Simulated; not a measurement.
## GaN (P6_3mc): G0W0 on DFT+U starts

How do the start's gap and the G0W0 gap of GaN (P6_3mc) follow the U on Ga d?

Method: G0W0 on a series of starts, plane waves, PAW.

The database entry behind the starting cell has ideal inner coordinates that were not refined, so it need not match the best structure at ambient conditions.

**1. Starting point**

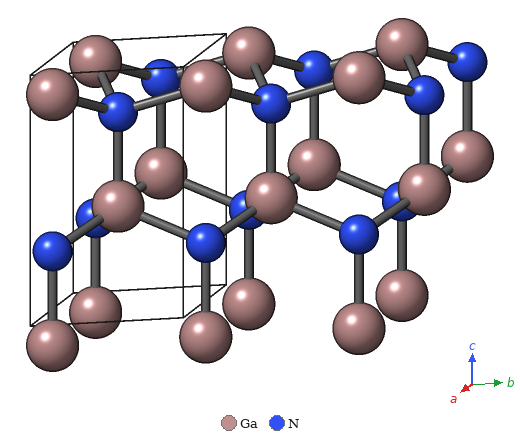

The starting structure, seen slightly off an axis (gallium pink, nitrogen blue). 2×3×1 cells are drawn. Some periodic images of atoms are drawn too.

The cell and positions come from the Crystallography Open Database and are kept as given unless a step says otherwise.

**2. Start PBE**

Now the one-shot GW correction: screening in the RPA, then the self-energy of the levels asked for. This step takes PAW set soft_1 files.

This step: G0W0 on PBE, plane waves, PAW; PAW set soft_1.

input.yaml

```yaml
crystal:
  lattice:
    - [3.19, 0.0, 0.0]
    - [-1.595, 2.7626210381, 0.0]
    - [0.0, 0.0, 5.189]
  atoms:
    - { symbol: Ga, position: [0.6666666667, 0.3333333333, 0.0] }
    - { symbol: Ga, position: [0.3333333333, 0.6666666667, 0.5] }
    - { symbol: "N", position: [0.6666666667, 0.3333333333, 0.375] }
    - { symbol: "N", position: [0.3333333333, 0.6666666667, 0.875] }
kpoints:
  mp_grid: { grid: [9, 9, 4] }
hamiltonian:
  xc: pbe
  pseudopotentials: { kind: paw, paw: { folder: soft_1 } }
scf:
  occupations: { method: fixed }
gw:
  n_empty_bands: 190
  ecut_chi: 150.0
  qp_bands: [v2, c2]
  qp_kpoints: band_edges
  screening: { model: contour_deformation }
```

Run with:

```console
> dft run input.yaml --threads 4 --pin off --max-ram 138240MiB --backend cuda --events-out ev --progress --plain --runs-dir out --devices 1 --max-vram 26GiB
```

Numbers of over 12 decimals in the logs are rounded to 6 here.

The program printed:

```text
GPUs: using 1 of 1 available (devices: 1).
Engine: dft, x86_64-unknown-linux-gnu
Pseudopotentials: kind: paw
Pseudopotential: Ga, paw, valence charge 13, recommended cutoff 420 eV (normal), soft_1/Ga.paw
Pseudopotential: N, paw, valence charge 5, recommended cutoff 420 eV (normal), soft_1/N.paw
Functional definition: PBE
  parameter kappa = 0.804
  parameter beta = 0.066725
  exchange = pbe_x(kappa = kappa, mu = beta*pi^2/3)
  correlation = pbe_c(beta = beta)
device memory: the entry about to start is reckoned to put 1.0 GiB on a device that reports 74.9 GiB free (of which the cap on the GPU budget leaves the run 26.0 GiB)
GPU FFT provider: cuFFT
GPU libraries: cuBLAS 13.8.2, cuFFT 12.4.0, cuSOLVER 12.3.4
Crystal: 4 atoms, lattice volume = 45.729 Å³
Basis set: ecut = 420 eV, 917 PW (Γ)
Bands: 22, of which v1, the nominal top of the filled ones, is band 18 counted from 1 (17 counted from 0)
Symmetry: 12 space group operations
Space group: P63mc (ITA 186), of the structure as read, at distance tolerance 3.6e-5 Å
k-points: 36 of 324 (time reversal used)
Non-local potential: Ga, projectors of the file, l = 0: 2, l = 1: 2, l = 2: 3, l = 3: 1
Non-local potential: N, projectors of the file, l = 0: 2, l = 1: 2, l = 2: 1
PAW form: soft (Blöchl's): semilocal exchange-correlation on the pseudo side does not see the compensation charge
PAW one-centre angular grid: Ga, 590 points (default); XC on 64 Gauss nodes
PAW one-centre angular grid: N, 110 points (default); XC on 64 Gauss nodes
Initial density: superposition of atomic densities (chi_scale 0.1, normalization cell, long waves kept (reshape's long-wave potential 0.00 eV rms))
Initial wavefunctions: pseudopotential atomic-orbital guess
GPU buffer pool allocated for 20736 grid points (all kernels)
GPU transforms: local potential and band sums: pruned to the plane-wave sphere, on 24×24×36
Functional: x = pbe(κ = 0.804, μ = 0.219515), c = pbe(β = 0.066725)
SCF iter   1: F=—  HF=-8337.205211 eV  |F-HF|=—  |Δ(HF+E_count)|=         —  Δρ=1.13e-1  dr2=5.08e0  ethr=3.10e-3  ⟨swp⟩=4.0  Hψ=2836  notcnv=0  defer=11
preconditioner: auto → Resta (q_TF=auto, 2.622 Å⁻¹)  ε∞=4.8  [insulator: Δε(μ)=2.712 eV  Ē_g=16.855 eV  n_scr=22 (ndim 8)  ℏωp=32.9 eV  f_vac=0.000  ε∞_Penn≈4.8]
SCF iter   2: F=—  HF=-8335.923052 eV  |F-HF|=—  |Δ(HF+E_count)|=    1.28e0  Δρ=4.68e-2  dr2=5.37e-1  ethr=3.10e-3  ⟨swp⟩=2.0  Hψ=1849  notcnv=0  defer=24
SCF iter   3: F=—  HF=-8335.837982 eV  |F-HF|=—  |Δ(HF+E_count)|=   8.51e-2  Δρ=1.84e-2  dr2=1.11e-1  ethr=1.49e-3  ⟨swp⟩=2.0  Hψ=1011  notcnv=0  defer=69
SCF iter   4: F=—  HF=-8335.825068 eV  |F-HF|=—  |Δ(HF+E_count)|=   1.29e-2  Δρ=3.27e-3  dr2=5.99e-3  ethr=3.09e-4  ⟨swp⟩=3.0  Hψ=1510  notcnv=0  defer=70
SCF iter   5: F=—  HF=-8335.823590 eV  |F-HF|=—  |Δ(HF+E_count)|=   1.48e-3  Δρ=2.79e-3  dr2=2.13e-3  ethr=1.66e-5  ⟨swp⟩=2.0  Hψ=1508  notcnv=0  defer=70
SCF iter   6: F=—  HF=-8335.825039 eV  |F-HF|=—  |Δ(HF+E_count)|=   1.45e-3  Δρ=7.29e-4  dr2=1.92e-4  ethr=5.92e-6  ⟨swp⟩=2.9  Hψ=1514  notcnv=0  defer=70
SCF iter   7: F=—  HF=-8335.825203 eV  |F-HF|=—  |Δ(HF+E_count)|=   1.64e-4  Δρ=1.19e-4  dr2=7.50e-6  ethr=5.33e-7  ⟨swp⟩=2.0  Hψ=1471  notcnv=0  defer=64
SCF iter   8: F=—  HF=-8335.825212 eV  |F-HF|=—  |Δ(HF+E_count)|=   9.10e-6  Δρ=1.72e-5  dr2=1.11e-7  ethr=2.08e-8  ⟨swp⟩=2.0  Hψ=1440  notcnv=0
SCF iter   9: F=-8335.825212 eV  HF=-8335.825212 eV  |F-HF|=2.85e-9  |Δ(HF+E_count)|=   1.69e-7  Δρ=2.52e-6  dr2=3.13e-9  ethr=2.78e-10  ⟨swp⟩=4.1  Hψ=2603  notcnv=0
SCF 1 converged in 9 iterations: F = -8335.825212 eV  dr2 = 3.13e-9
[...]
device memory: the entry about to start is reckoned to put 1.2 GiB (of the 1.2 GiB reckoned in all, the device holds 0.1 GiB already) on a device that reports 78.4 GiB free (of which the cap on the GPU budget leaves the run 25.9 GiB)
NSCF: frozen V_eff on 36 k-points, pencils in batches of 32, up to order 88
[...]
NSCF: frozen V_eff on 1 k-points
device memory: the entry about to start is reckoned to put 0.3 GiB on a device that reports 57.1 GiB free (of which the cap on the GPU budget leaves the run 26.0 GiB)
NSCF: frozen V_eff on 1 k-points
SCF converged after 9 iterations
Free energy (F): -8335.825212 eV
Harris-Foulkes:  -8335.825212 eV  (|F-HF|=2.85e-9)
Internal energy: -8335.825212 eV  (E = F + TS)
E sigma→0 (E₀):  -8335.825212 eV
Fermi energy:    9.677822 eV
--- Per-component energies (eV) ---
  E_band       = -10.903601
  E_kinetic    = 481.902083
  E_local      = -2834.596863  (includes V_loc(G=0)·N_el)
  E_nonlocal   = -109.349612
  E_hartree    = 1792.770810
  E_xc         = -244.719636
  E_vxc        = -261.997891  (∫ρ·V_xc dr)
  E_paw        = -4249.324956  (= ΣΔE_a)
  E_vpaw       = -872.405406  (= ΣTr[D̂ρ^β])
  E_aug_tail   = 0.001510  (compensation charges beyond the density's cutoff)
  E_ewald      = -3172.508547
  E_smearing   = -0.000000  (= −TS)
  E_closure    = 0.000000  (closes the sum)
  Σ components = -8335.825212   (vs F -8335.825212, Δ=0.00e0)
--- Band table (eV; the first three rows and the last of 36) ---
  k-point 0: bands = [... 14 lower, 8.6339, 9.6140, 9.6778, 9.6778, 11.5693, 13.9217, 18.8620, 19.5625]
  k-point 1: bands = [... 14 lower, 8.7803, 8.7803, 9.5183, 9.5183, 12.7664, 14.0255, 18.4749, 19.2399]
  k-point 2: bands = [... 14 lower, 9.1427, 9.1427, 9.1427, 9.1427, 13.9044, 13.9044, 18.1593, 18.1593]
  k-point 35: bands = [... 14 lower, 5.5075, 5.5075, 8.1861, 8.1861, 16.0942, 16.0942, 16.9759, 16.9759]
--- G₀W₀: contour deformation, 7 samples at zero and on the imaginary axis and 2 off it, 324 q-points, 190 empty bands' worth ---
  eigenvalues of the whole cell's RPA ε∞ on this k-mesh (on a slab, of 1 + 4πα/V) = 5.6135, 5.6135, 5.8130; static W/v taken at q = 0 is 0.175533
  bands read: the sum over 208 bands ends inside a degenerate multiplet in 1 slot, whose members it reads at an even weight; the widest, k=0: bands 208 to 209 (counted from 1) at 1/2 each
  gw.qp_kpoints: band_edges: 20 of 36 stored k-points solved, in 1 pass; an edge of the gap read off the rows below is read off those points alone
    valence top: of the k-points left out ik 7 came nearest to being solved in a further pass, in band 18 (counted from 1, as in the quasiparticle table): it holds the edge there only if its correction is more favourable than any solved in that band by at least 0.635 eV; those differ by 0.288 eV
    conduction bottom: of the k-points left out ik 16 came nearest to being solved in a further pass, in band 19 (counted from 1, as in the quasiparticle table): it holds the edge there only if its correction is more favourable than any solved in that band by at least 2.036 eV; those differ by 0.620 eV
    ik  band        ε_KS         Σx   Σc(E_QP)       V_xc       Z   E_QP_lin       E_QP  E_QP is
     0    17      9.6778   -23.7896     2.9276   -20.2304  0.7723     9.0416     9.0462  root
     0    18      9.6778   -23.7896     2.9276   -20.2304  0.7723     9.0416     9.0462  root
     0    19     11.5693   -11.6363    -3.6158   -15.7696  0.8078    12.0889    12.0868  root
     0    20     13.9217   -10.2310    -4.4213   -15.2913  0.8139    14.5648    14.5607  root
     1    17      9.5183   -23.6728     2.9887   -20.0302  0.7718     8.8594     8.8645  root
     1    18      9.5183   -23.6728     2.9887   -20.0302  0.7718     8.8594     8.8645  root
     1    19     12.7664   -12.2710    -3.6504   -16.4938  0.7983    13.3415    13.3387  root
     1    20     14.0255   -10.2107    -4.4482   -15.3109  0.8106    14.6819    14.6775  root
     2    17      9.1427   -23.3439     3.0867   -19.5601  0.7708     8.4394     8.4455  root
     2    18      9.1427   -23.3439     3.0867   -19.5601  0.7708     8.4394     8.4455  root
     2    19     13.9044   -10.9094    -4.3119   -15.8906  0.7998    14.5786    14.5737  root
     2    20     13.9044   -10.9094    -4.3119   -15.8906  0.7998    14.5786    14.5737  root
     3    17      9.4914   -23.5635     2.9706   -19.9394  0.7718     8.8328     8.8379  root
     3    18      9.5705   -23.6958     2.9689   -20.0813  0.7719     8.9201     8.9250  root
[...]
33    20     17.4596   -11.2860    -5.5665   -17.9135  0.7673    18.5429    18.5206  root
    35    17      8.1861   -22.2733     3.2659   -18.2412  0.7664     7.4115     7.4199  root
    35    18      8.1861   -22.2733     3.2659   -18.2412  0.7664     7.4115     7.4199  root
    35    19     16.0942    -9.5411    -4.8000   -14.9801  0.8071    16.7387    16.7332  root
    35    20     16.0942    -9.5411    -4.8000   -14.9801  0.8071    16.7387    16.7332  root
```

Elapsed: 28 s, on 1 × NVIDIA H100 80GB HBM3 (shared by 3 runs) with 4 threads of AMD EPYC 7R13 (Zen 3), shared host; peak memory 1.4 GiB; 52 s of CPU time.

In the SCF lines HF is the Harris–Foulkes energy and dr2 the Hartree energy of the density residual, in eV; the loop may stop once dr2 is under the threshold and the program's other checks hold. Hψ counts applications of the Hamiltonian.

Numbers from this step:

| Property | Result |
| --- | --- |
| bands summed | 208 |
| RPA ε∞ on this mesh (eigenvalues) | 5.614, 5.614, 5.813 |
| plane waves in the screening matrix | 197 |
| q-points in the mesh | 324 |
| G0W0 gap on the mesh | 3.041 eV |
| k of the valence top | 0, 0, 0 |
| k of the conduction bottom | 0, 0, 0 |
| starting gap on the mesh | 1.891 eV |
| Z at the valence top | 0.7723 |
| Z at the conduction bottom | 0.8078 |
| least direct G0W0 gap on the computed points | 3.041 eV |

The gap on the mesh goes from 1.89 eV to 3.04 eV, a correction of +1.15 eV. Between the two edge states, bare exchange in place of the xc potential would open the gap by 7.69 eV, and correlation takes back 6.54 eV.

**3. Start PBE+U(Ga-d,2)**

A Hubbard term shifts the chosen shell in the start, and with it the screening and the orbitals.

This step: G0W0 on PBE+U, plane waves, PAW; PAW set soft_1.

input.yaml: that of step 2 with these lines changed.

```diff
@@ -14,2 +14,5 @@
   xc: pbe
+  hubbard:
+    projectors: ortho-atomic
+    sites: [{ species: Ga, l: d, u_eff: 2.0 }]
   pseudopotentials: { kind: paw, paw: { folder: soft_1 } }
```

The program printed:

```text
GPUs: using 1 of 1 available (devices: 1).
[...]
GPU FFT provider: cuFFT
GPU libraries: cuBLAS 13.8.2, cuFFT 12.4.0, cuSOLVER 12.3.4
Crystal: 4 atoms, lattice volume = 45.729 Å³
Basis set: ecut = 420 eV, 917 PW (Γ)
Bands: 22, of which v1, the nominal top of the filled ones, is band 18 counted from 1 (17 counted from 0)
Symmetry: 12 space group operations
[...]
k-points: 36 of 324 (time reversal used)
[...]
GPU buffer pool allocated for 20736 grid points (all kernels)
[...]
SCF iter   1: F=—  HF=-8337.183799 eV  |F-HF|=—  |Δ(HF+E_count)|=         —  Δρ=1.13e-1  dr2=5.10e0  ethr=3.10e-3  ⟨swp⟩=4.0  Hψ=2836  notcnv=0  defer=11
[...]
SCF iter   9: F=-8335.797860 eV  HF=-8335.797860 eV  |F-HF|=3.55e-9  |Δ(HF+E_count)|=   3.47e-7  Δρ=2.86e-6  dr2=3.82e-9  ethr=2.78e-10  ⟨swp⟩=4.8  Hψ=2871  notcnv=0
SCF 1 converged in 9 iterations: F = -8335.797860 eV  dr2 = 3.82e-9
[...]
Occupation matrices written to <dir>
[...]
0    17      9.6580   -23.6092     2.8997   -20.0980  0.7724     9.0423     9.0465  root
     0    18      9.6580   -23.6092     2.8997   -20.0980  0.7724     9.0423     9.0465  root
     0    19     11.5714   -11.6291    -3.6151   -15.7655  0.8081    12.0948    12.0927  root
     0    20     13.9236   -10.2113    -4.4197   -15.2753  0.8143    14.5721    14.5679  root
     1    17      9.4992   -23.4979     2.9613   -19.9022  0.7720     8.8601     8.8648  root
     1    18      9.4992   -23.4979     2.9613   -19.9022  0.7720     8.8601     8.8648  root
     1    19     12.7671   -12.2507    -3.6527   -16.4810  0.7986    13.3476    13.3447  root
     1    20     14.0279   -10.1984    -4.4456   -15.3007  0.8110    14.6890    14.6846  root
[...]
35    17      8.1766   -22.1781     3.2491   -18.1727  0.7666     7.4124     7.4204  root
    35    18      8.1766   -22.1781     3.2491   -18.1727  0.7666     7.4124     7.4204  root
    35    19     16.0955    -9.5115    -4.7991   -14.9550  0.8076    16.7453    16.7398  root
    35    20     16.0955    -9.5115    -4.7991   -14.9550  0.8076    16.7453    16.7398  root
[key lines of the parts left out:]
SCF converged after 9 iterations
Free energy (F): -8335.797860 eV
Fermi energy:    9.658006 eV
```

Run time: 27 s. Hardware: 1 × NVIDIA H100 80GB HBM3 (shared by 3 runs) with 4 threads; peak memory 1.5 GiB; 57 s of CPU time.

Numbers from this step:

```yaml
bands_summed: 208
rpa_eps_infinity_on_this_mesh_eigenvalues: 5.587, 5.587, 5.785
plane_waves_in_the_screening_matrix: 197
q_points_in_the_mesh: 324
g0w0_gap_on_the_mesh: 3.046 eV
k_of_the_valence_top: 0, 0, 0
k_of_the_conduction_bottom: 0, 0, 0
starting_gap_on_the_mesh: 1.913 eV
z_at_the_valence_top: 0.7724
z_at_the_conduction_bottom: 0.8081
least_direct_g0w0_gap_on_the_computed_points: 3.046 eV
```

Against the run with 9×9×4 mesh, 190 empty bands, screening to 150 eV, PAW set soft_1 files on PBE, the gap moves by +0.006 eV, while the start moved by +0.02 eV.

**4. Start PBE+U(Ga-d,3)**

input.yaml: that of step 3 with these lines changed.

```diff
@@ -16,3 +16,3 @@
     projectors: ortho-atomic
-    sites: [{ species: Ga, l: d, u_eff: 2.0 }]
+    sites: [{ species: Ga, l: d, u_eff: 3.0 }]
   pseudopotentials: { kind: paw, paw: { folder: soft_1 } }
```

The program printed:

```text
GPUs: using 1 of 1 available (devices: 1).
[...]
GPU FFT provider: cuFFT
GPU libraries: cuBLAS 13.8.2, cuFFT 12.4.0, cuSOLVER 12.3.4
Crystal: 4 atoms, lattice volume = 45.729 Å³
Basis set: ecut = 420 eV, 917 PW (Γ)
Bands: 22, of which v1, the nominal top of the filled ones, is band 18 counted from 1 (17 counted from 0)
Symmetry: 12 space group operations
[...]
k-points: 36 of 324 (time reversal used)
[...]
1    20     14.0290   -10.1927    -4.4444   -15.2960  0.8112    14.6924    14.6880  root
[...]
35    17      8.1725   -22.1371     3.2421   -18.1426  0.7667     7.4122     7.4201  root
    35    18      8.1725   -22.1371     3.2421   -18.1426  0.7667     7.4122     7.4201  root
    35    19     16.0961    -9.4978    -4.7985   -14.9432  0.8078    16.7484    16.7429  root
    35    20     16.0961    -9.4978    -4.7985   -14.9432  0.8078    16.7484    16.7429  root
[key lines of the parts left out:]
SCF converged after 9 iterations
Free energy (F): -8335.784971 eV
Fermi energy:    9.649059 eV
```

Wall time 33 s (1 × NVIDIA H100 80GB HBM3 (shared by 3 runs) with 4 threads); peak memory 1.5 GiB.

This step gave:

- bands summed: 208
- RPA ε∞ on this mesh (eigenvalues): 5.575, 5.575, 5.772
- plane waves in the screening matrix: 197
- G0W0 gap on the mesh: 3.050 eV
- k of the valence top: 0, 0, 0
- k of the conduction bottom: 0, 0, 0
- starting gap on the mesh: 1.923 eV
- least direct G0W0 gap on the computed points: 3.050 eV

Against the run with 9×9×4 mesh, 190 empty bands, screening to 150 eV, PAW set soft_1 files on PBE+U(Ga-d,2), the gap moves by +0.004 eV.

**5. Start PBE+U(Ga-d,5)**

input.yaml: that of step 4 with these lines changed.

```diff
@@ -16,3 +16,3 @@
     projectors: ortho-atomic
-    sites: [{ species: Ga, l: d, u_eff: 3.0 }]
+    sites: [{ species: Ga, l: d, u_eff: 5.0 }]
   pseudopotentials: { kind: paw, paw: { folder: soft_1 } }
```

The program printed:

```text
GPUs: using 1 of 1 available (devices: 1).
[...]
GPU FFT provider: cuFFT
GPU libraries: cuBLAS 13.8.2, cuFFT 12.4.0, cuSOLVER 12.3.4
Crystal: 4 atoms, lattice volume = 45.729 Å³
Basis set: ecut = 420 eV, 917 PW (Γ)
Bands: 22, of which v1, the nominal top of the filled ones, is band 18 counted from 1 (17 counted from 0)
Symmetry: 12 space group operations
[...]
k-points: 36 of 324 (time reversal used)
[...]
1    20     14.0312   -10.1821    -4.4419   -15.2871  0.8115    14.6987    14.6943  root
[...]
35    17      8.1651   -22.0657     3.2301   -18.0893  0.7669     7.4111     7.4188  root
    35    18      8.1651   -22.0657     3.2301   -18.0893  0.7669     7.4111     7.4188  root
    35    19     16.0972    -9.4722    -4.7975   -14.9211  0.8082    16.7541    16.7487  root
    35    20     16.0972    -9.4722    -4.7975   -14.9211  0.8082    16.7541    16.7487  root
[key lines of the parts left out:]
SCF converged after 9 iterations
Free energy (F): -8335.760619 eV
Fermi energy:    9.632800 eV
```

The job ended after 34 s (1 × NVIDIA H100 80GB HBM3 (shared by 3 runs) with 4 threads; peak memory 1.5 GiB).

Numbers from this step:

- bands summed: 208
- RPA ε∞ on this mesh (eigenvalues): 5.554, 5.554, 5.749
- plane waves in the screening matrix: 197
- G0W0 gap on the mesh: 3.058 eV
- k of the valence top: 0, 0, 0
- k of the conduction bottom: 0, 0, 0
- starting gap on the mesh: 1.942 eV
- least direct G0W0 gap on the computed points: 3.058 eV

Against the run with 9×9×4 mesh, 190 empty bands, screening to 150 eV, PAW set soft_1 files on PBE+U(Ga-d,3), the gap moves by +0.008 eV.

**6. The series**

All with 9×9×4 mesh, 190 empty bands, screening to 150 eV, PAW set soft_1 files. Times are wall times on 1 × NVIDIA H100 80GB HBM3 (shared by 3 runs) with 4 threads of AMD EPYC 7R13 (Zen 3), shared host, good to a factor of about two.

| U on Ga d (eV) | starting gap (eV) | G0W0 gap (eV) | shift (eV) | mean RPA ε∞ | time |
| --- | --- | --- | --- | --- | --- |
| 0 | 1.89 | 3.04 | +1.15 | 5.68 | 28 s |
| 2 | 1.91 | 3.05 | +1.13 | 5.65 | 27 s |
| 3 | 1.92 | 3.05 | +1.13 | 5.64 | 33 s |
| 5 | 1.94 | 3.06 | +1.12 | 5.62 | 34 s |

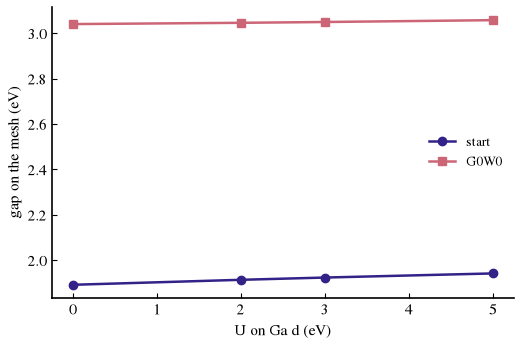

Starting and G0W0 gaps against the U on Ga d.

**7. Results**

| Quantity | Value |
| --- | --- |
| PBE | start 1.89 eV, G0W0 3.04 eV |
| PBE+U(Ga-d,2) | start 1.91 eV, G0W0 3.05 eV |
| PBE+U(Ga-d,3) | start 1.92 eV, G0W0 3.05 eV |
| PBE+U(Ga-d,5) | start 1.94 eV, G0W0 3.06 eV |
| known limits | not at the basis limit; no spin-orbit coupling |

From 0 to 5 eV the starting gap changes by +0.05 eV and the G0W0 gap by +0.02 eV, while the mean ε∞ goes from 5.68 to 5.62. The correction stays positive over the whole series, so no start here reproduces itself. Bands and cutoff are finite, so the gap is not at the basis limit. The miss can reach some tenths of an eV and take either sign; the mesh is an error of its own. The many-body steps are scalar-relativistic: spin-orbit coupling is not in them.

[Paths, hosts, dates, memory and timing lines, banners, echoed tables and standing remarks are left out of the program output.]

[Logs are printed without paths, hosts, clocks, repeated set-up lines and the standing remarks that a program may print on its own settings, such as how far it seeks lower states.]

[Runs of the session that timed out or met a known fault of the program may be left out.]

[Cells called generated may have been cut or substituted from an entry of the Crystallography Open Database or the Materials Project.]

[Hosts, paths, dates, database ids (printed as entryN), source tags and the programs' standing remarks are cut or masked in the printed files.]
